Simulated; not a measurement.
Single-point calculation of Al6Ru3Si (part 1 of 2)

System: Al6Ru3Si (slab, 10 atoms in the cell).
Method: DFT, PBE, plane waves, PAW, spin-polarised.

The structure derives from a Materials Project entry. Figures and captions count atoms from 1; the log counts them from 0 in places.

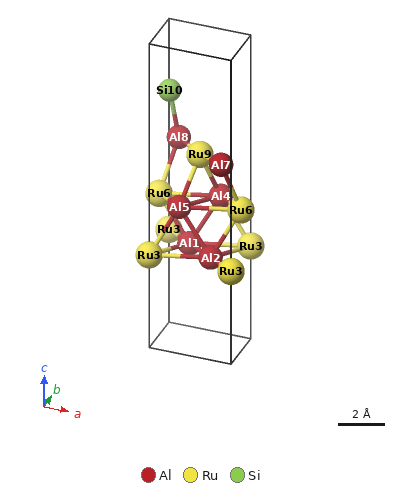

The input geometry (ball-and-stick view of the cell of the calculation, with the vacuum cut short, seen slightly off an axis; atoms are numbered from 1 in the order of the input). An atom can appear more than once, as a periodic image.

Input file
```yaml
crystal:
  lattice:
    - [4.6715837674, 0.0, 0.0]
    - [-2.2687706725, 4.0836716973, 0.0]
    - [0.0, 0.0, 23.4177033698]
  atoms:
    - { symbol: Al, position: [0.3290116663, 0.6709883337, 0.3629732543] }
    - { symbol: Al, position: [0.6709883337, 0.3290116663, 0.3629732543] }
    - { symbol: Ru, position: [0.0, 0.0, 0.3629732543] }
    - { symbol: Al, position: [0.6737694593, 0.8317693624, 0.4577076701] }
    - { symbol: Al, position: [0.3262305407, 0.1682306376, 0.4577076701] }
    - { symbol: Ru, position: [0.0, 0.5, 0.4570729692] }
    - { symbol: Al, position: [0.8377069712, 0.1746499353, 0.5551712271] }
    - { symbol: Al, position: [0.1622930288, 0.8253500647, 0.5551712271] }
    - { symbol: Ru, position: [0.5, 0.5, 0.5483466272] }
    - { symbol: Si, position: [1.0877069712, 0.6746499353, 0.6506238829], spin: 2.0 }
basis:
  ecutwfc: 420
kpoints:
  mp_grid: { grid: [7, 7, 1] }
hamiltonian:
  xc: pbe
scf:
  occupations: { method: gaussian, width: 0.05 }
output:
  forces: true
  eigenvalues: true
magnetization:
  spin_polarized: true
efield:
  axis: 3
  dipole_correction: true
  ramp_width: 0.04
accuracy: high
```

Machine: 2 threads of Intel Xeon @ 2.70GHz, 189 GiB of memory available, shared host.

Command:
```bash
dft run input.yaml --threads 2 --pin off --max-ram 5120MiB --backend cpu --events-out ev --progress --plain --runs-dir out
```

Log
```
Engine: dft, x86_64-unknown-linux-gnu
Pseudopotentials: kind: paw
Pseudopotential: Al, paw, valence charge 3, recommended cutoff 420 eV (normal), Al.paw
Pseudopotential: Ru, paw, valence charge 16, recommended cutoff 420 eV (normal), Ru.paw
Pseudopotential: Si, paw, valence charge 4, recommended cutoff 420 eV (normal), Si.paw
Functional definition: PBE
  parameter kappa = 0.804
  parameter beta = 0.06672455060314922
  exchange = pbe_x(kappa = kappa, mu = beta*pi^2/3)
  correlation = pbe_c(beta = beta)
Crystal: 10 atoms, lattice volume = 446.745 Å³
Basis set: ecut = 420 eV, 8725 PW (Γ), exchange–correlation on 72×72×360 points (8 copies of the dense FFT grid, shifted against one another)
Bands: 46, of which v1, the nominal top of the filled ones, is band 35 counted from 1 (34 counted from 0)
Symmetry: 1 space group operations
k-points: 25 of 49 (time reversal used)
Non-local potential: Al, projectors of the file, l = 0: 2, l = 1: 2, l = 2: 1
Non-local potential: Ru, projectors of the file, l = 0: 3, l = 1: 2, l = 2: 2, l = 3: 1
Non-local potential: Si, projectors of the file, l = 0: 2, l = 1: 2, l = 2: 2
PAW form: soft (Blöchl's): semilocal exchange-correlation on the pseudo side does not see the compensation charge
PAW one-centre angular grid: Al, 110 points (default); XC on 64 Gauss nodes
PAW one-centre angular grid: Ru, 590 points (default); XC on 64 Gauss nodes
PAW one-centre angular grid: Si, 110 points (default); XC on 64 Gauss nodes
Initial density: superposition of atomic densities (neutral atoms: chi_scale 0, normalization atom)
Starting moments: Σ|m| = 2 μB on 1 of 10 sites
Initial wavefunctions: pseudopotential atomic-orbital guess
Functional: x = pbe(κ = 0.804, μ = 0.2195149727645171), c = pbe(β = 0.06672455060314922)
SCF iter   1: F=—  HF=-21501.079144 eV  |F-HF|=—  |Δ(HF+E_count)|=         —  Δρ=2.34e-2 (↑2.34e-2 ↓2.08e-2)  dr2=2.52e1  dr2_m=1.80e-1  M=0.253 μB ∫|m|=0.597 μB  β_m=0.34  ethr=3.10e-3  p=0.000 e·Å  D=8.81e-8 V/Å  ΔV_dip=-0.00 eV  dr2_dipole=7.90e-1  V_vac-E_F(+/−)=6.70/6.70 eV  ⟨swp⟩=10.9  Hψ=13464  notcnv=0  defer=26
Mixer restart at iter 1: flushing history
efield: sawtooth ramp at fractional position 0.9868 (placed from the atoms, in the widest stretch of the axis that holds none; the zero of the levels goes with the place), width 0.0400; the density the first Hamiltonian is built on has a dipole p = 0.000 e·Å; the dipole correction subtracts the counter field D = 8.81e-8 V/Å, which shifts the + side's vacuum level by -0.00 eV against the − side's; the planar-averaged density in the ramp window peaks in size at 3.4e-7 e/Å³
preconditioner: auto → LDOS  [metal: Δε(μ)=0.011 eV  Ē_g=5.952 eV  σ=0.050 eV  W_gap=0.12  n_scr=68 (ndim 8)  ℏωp=11.9 eV  f_vac=0.544  D(μ)=4.82/eV (n_scr^D=10)]
spin=Collinear: LDOS preconditioning applied to the charge; magnetization (m = ρ↑ − ρ↓) channel mixes plain (no charge-response kernel on spin).
SCF iter   2: F=—  HF=-21497.905417 eV  |F-HF|=—  |Δ(HF+E_count)|=    3.17e0  Δρ=1.13e-2 (↑1.13e-2 ↓9.92e-3)  dr2=5.86e0  dr2_m=8.16e-2  M=0.313 μB ∫|m|=0.493 μB  β_m=0.39  ethr=3.10e-3  p=0.003 e·Å  D=1.32e-3 V/Å  ΔV_dip=-0.03 eV  dr2_dipole=2.32e-1  V_vac-E_F(+/−)=6.01/6.04 eV  ⟨swp⟩=3.4  Hψ=5173  notcnv=0  defer=224
density mixer auto → msr1: a metal under ldos (density of states about μ 0.98 of a free-electron gas's, 68 screened modes)
SCF iter   3: F=—  HF=-21497.113710 eV  |F-HF|=—  |Δ(HF+E_count)|=   7.92e-1  Δρ=5.33e-3 (↑5.33e-3 ↓4.86e-3)  dr2=9.82e-1  dr2_m=2.15e-2  M=0.276 μB ∫|m|=0.393 μB  β_m=0.54  ethr=3.10e-3  p=-0.003 e·Å  D=-1.26e-3 V/Å  ΔV_dip=0.03 eV  dr2_dipole=2.80e-2  V_vac-E_F(+/−)=5.35/5.32 eV  ⟨swp⟩=2.8  Hψ=3437  notcnv=0  defer=220
SCF iter   4: F=—  HF=-21496.995191 eV  |F-HF|=—  |Δ(HF+E_count)|=   1.19e-1  Δρ=1.56e-3 (↑1.49e-3 ↓1.56e-3)  dr2=4.89e-2  dr2_m=2.27e-3  M=0.171 μB ∫|m|=0.242 μB  β_m=0.62  ethr=1.40e-3  p=-0.011 e·Å  D=-4.54e-3 V/Å  ΔV_dip=0.11 eV  dr2_dipole=6.55e-4  V_vac-E_F(+/−)=4.87/4.76 eV  ⟨swp⟩=2.4  Hψ=3026  notcnv=0  defer=234
SCF iter   5: F=—  HF=-21497.000665 eV  |F-HF|=—  |Δ(HF+E_count)|=   5.47e-3  Δρ=6.88e-4 (↑6.75e-4 ↓6.88e-4)  dr2=9.73e-3  dr2_m=4.80e-4  M=0.121 μB ∫|m|=0.168 μB  β_m=0.72  ethr=6.99e-5  p=-0.015 e·Å  D=-5.93e-3 V/Å  ΔV_dip=0.14 eV  dr2_dipole=4.18e-4  V_vac-E_F(+/−)=4.72/4.58 eV  ⟨swp⟩=2.3  Hψ=3775  notcnv=0  defer=234
SCF iter   6: F=—  HF=-21497.004214 eV  |F-HF|=—  |Δ(HF+E_count)|=   3.55e-3  Δρ=3.19e-4 (↑2.75e-4 ↓3.19e-4)  dr2=1.66e-3  dr2_m=1.20e-4  M=0.084 μB ∫|m|=0.114 μB  β_m=0.71  ethr=1.39e-5  p=-0.016 e·Å  D=-6.33e-3 V/Å  ΔV_dip=0.15 eV  dr2_dipole=7.66e-6  V_vac-E_F(+/−)=4.64/4.49 eV  ⟨swp⟩=2.1  Hψ=3526  notcnv=0  defer=234
SCF iter   7: F=—  HF=-21497.004650 eV  |F-HF|=—  |Δ(HF+E_count)|=   4.36e-4  Δρ=1.68e-4 (↑1.56e-4 ↓1.68e-4)  dr2=3.96e-4  dr2_m=5.37e-5  M=0.068 μB ∫|m|=0.092 μB  β_m=0.70  ethr=2.37e-6  p=-0.016 e·Å  D=-6.46e-3 V/Å  ΔV_dip=0.15 eV  dr2_dipole=6.93e-6  V_vac-E_F(+/−)=4.62/4.47 eV  ⟨swp⟩=2.7  Hψ=4549  notcnv=0  defer=234
SCF iter   8: F=—  HF=-21497.004818 eV  |F-HF|=—  |Δ(HF+E_count)|=   1.68e-4  Δρ=1.03e-4 (↑9.72e-5 ↓1.03e-4)  dr2=5.83e-5  dr2_m=3.64e-5  M=0.055 μB ∫|m|=0.075 μB  β_m=0.85  ethr=5.66e-7  p=-0.016 e·Å  D=-6.39e-3 V/Å  ΔV_dip=0.15 eV  dr2_dipole=2.21e-5  V_vac-E_F(+/−)=4.61/4.46 eV  ⟨swp⟩=2.2  Hψ=3741  notcnv=0  defer=234
SCF iter   9: F=—  HF=-21497.004966 eV  |F-HF|=—  |Δ(HF+E_count)|=   1.48e-4  Δρ=7.09e-5 (↑7.09e-5 ↓6.26e-5)  dr2=1.32e-5  dr2_m=1.76e-5  M=0.039 μB ∫|m|=0.053 μB  β_m=0.92  ethr=8.33e-8  p=-0.015 e·Å  D=-6.27e-3 V/Å  ΔV_dip=0.15 eV  dr2_dipole=4.45e-6  V_vac-E_F(+/−)=4.61/4.46 eV  ⟨swp⟩=3.1  Hψ=4520  notcnv=0  defer=234
SCF iter  10: F=—  HF=-21497.005046 eV  |F-HF|=—  |Δ(HF+E_count)|=   8.01e-5  Δρ=4.17e-5 (↑4.16e-5 ↓4.17e-5)  dr2=1.29e-5  dr2_m=5.41e-6  M=0.021 μB ∫|m|=0.029 μB  β_m=0.95  ethr=1.89e-8  p=-0.015 e·Å  D=-6.09e-3 V/Å  ΔV_dip=0.14 eV  dr2_dipole=9.05e-7  V_vac-E_F(+/−)=4.61/4.46 eV  ⟨swp⟩=3.1  Hψ=5137  notcnv=0  defer=234
SCF iter  11: F=—  HF=-21497.005071 eV  |F-HF|=—  |Δ(HF+E_count)|=   2.56e-5  Δρ=2.29e-5 (↑2.29e-5 ↓2.28e-5)  dr2=1.36e-5  dr2_m=8.13e-7  M=0.007 μB ∫|m|=0.009 μB  β_m=0.89  ethr=1.84e-8  p=-0.015 e·Å  D=-5.97e-3 V/Å  ΔV_dip=0.14 eV  dr2_dipole=1.94e-6  V_vac-E_F(+/−)=4.61/4.47 eV  ⟨swp⟩=3.0  Hψ=4852  notcnv=0  defer=234
SCF iter  12: F=—  HF=-21497.005072 eV  |F-HF|=—  |Δ(HF+E_count)|=   6.24e-7  Δρ=1.48e-5 (↑1.48e-5 ↓1.02e-5)  dr2=3.02e-6  dr2_m=4.16e-7  M=0.005 μB ∫|m|=0.007 μB  β_m=0.93  ethr=1.84e-8  p=-0.015 e·Å  D=-5.98e-3 V/Å  ΔV_dip=0.14 eV  dr2_dipole=7.44e-7  V_vac-E_F(+/−)=4.61/4.47 eV  ⟨swp⟩=1.8  Hψ=3149  notcnv=0  defer=234
SCF iter  13: F=—  HF=-21497.005073 eV  |F-HF|=—  |Δ(HF+E_count)|=   1.27e-6  Δρ=8.21e-6 (↑8.21e-6 ↓7.82e-6)  dr2=1.51e-6  dr2_m=7.69e-8  M=0.002 μB ∫|m|=0.002 μB  β_m=0.79  ethr=4.31e-9  p=-0.015 e·Å  D=-5.99e-3 V/Å  ΔV_dip=0.14 eV  dr2_dipole=1.35e-7  V_vac-E_F(+/−)=4.61/4.47 eV  ⟨swp⟩=2.2  Hψ=3806  notcnv=0  defer=234
SCF iter  14: F=—  HF=-21497.005074 eV  |F-HF|=—  |Δ(HF+E_count)|=   1.96e-7  Δρ=3.04e-6 (↑3.04e-6 ↓2.28e-6)  dr2=1.26e-7  dr2_m=1.77e-8  M=0.001 μB ∫|m|=0.001 μB  β_m=0.75  ethr=2.16e-9  p=-0.015 e·Å  D=-6.00e-3 V/Å  ΔV_dip=0.14 eV  dr2_dipole=3.84e-9  V_vac-E_F(+/−)=4.61/4.47 eV  ⟨swp⟩=2.0  Hψ=3436  notcnv=0  defer=234
SCF iter  15: F=—  HF=-21497.005074 eV  |F-HF|=—  |Δ(HF+E_count)|=   1.84e-8  Δρ=1.71e-6 (↑1.21e-6 ↓1.71e-6)  dr2=9.51e-9  dr2_m=7.80e-9  M=0.000 μB ∫|m|=0.001 μB  β_m=0.87  ethr=1.80e-10  p=-0.015 e·Å  D=-6.01e-3 V/Å  ΔV_dip=0.14 eV  dr2_dipole=7.96e-12  V_vac-E_F(+/−)=4.61/4.47 eV  ⟨swp⟩=2.9  Hψ=4710  notcnv=0  defer=234
SCF iter  16: F=—  HF=-21497.005074 eV  |F-HF|=—  |Δ(HF+E_count)|=   1.90e-8  Δρ=1.03e-6 (↑1.03e-6 ↓8.91e-7)  dr2=5.05e-9  dr2_m=3.08e-9  M=0.000 μB ∫|m|=0.000 μB  β_m=0.94  ethr=1.36e-11  p=-0.015 e·Å  D=-6.01e-3 V/Å  ΔV_dip=0.14 eV  dr2_dipole=2.39e-10  V_vac-E_F(+/−)=4.61/4.47 eV  ⟨swp⟩=2.8  Hψ=4498  notcnv=0  defer=234
SCF iter  17: F=—  HF=-21497.005074 eV  |F-HF|=—  |Δ(HF+E_count)|=   5.42e-9  Δρ=6.34e-7 (↑4.26e-7 ↓6.34e-7)  dr2=5.14e-9  dr2_m=5.79e-10  M=0.000 μB ∫|m|=0.000 μB  β_m=0.82  ethr=7.22e-12  p=-0.015 e·Å  D=-6.02e-3 V/Å  ΔV_dip=0.14 eV  dr2_dipole=2.19e-10  V_vac-E_F(+/−)=4.61/4.47 eV  ⟨swp⟩=3.0  Hψ=4742  notcnv=0  defer=234
SCF iter  18: F=-21497.005074 eV  HF=-21497.005074 eV  |F-HF|=1.09e-11  |Δ(HF+E_count)|=   3.59e-9  Δρ=1.94e-7 (↑1.94e-7 ↓1.51e-7)  dr2=5.99e-10  dr2_m=6.52e-11  M=-0.000 μB ∫|m|=0.000 μB  ethr=7.22e-12  p=-0.015 e·Å  D=-6.02e-3 V/Å  ΔV_dip=0.14 eV  dr2_dipole=9.10e-11  V_vac-E_F(+/−)=4.61/4.47 eV  ⟨swp⟩=17.2  Hψ=11631  notcnv=0
SCF 1 converged in 18 iterations: F = -21497.005074 eV  dr2 = 5.99e-10
  greatest PAW one-centre occupation: 0.999 electrons in one spin orbital (limit 2), on the Ru atom at site 2 (counted from 0), in its partial waves of l = 0
```

The run behind this (10 atoms in its input) took 2 min of wall time on 2 threads of Intel Xeon at 2.7 GHz. The machine was shared with other jobs. The program was a development build.
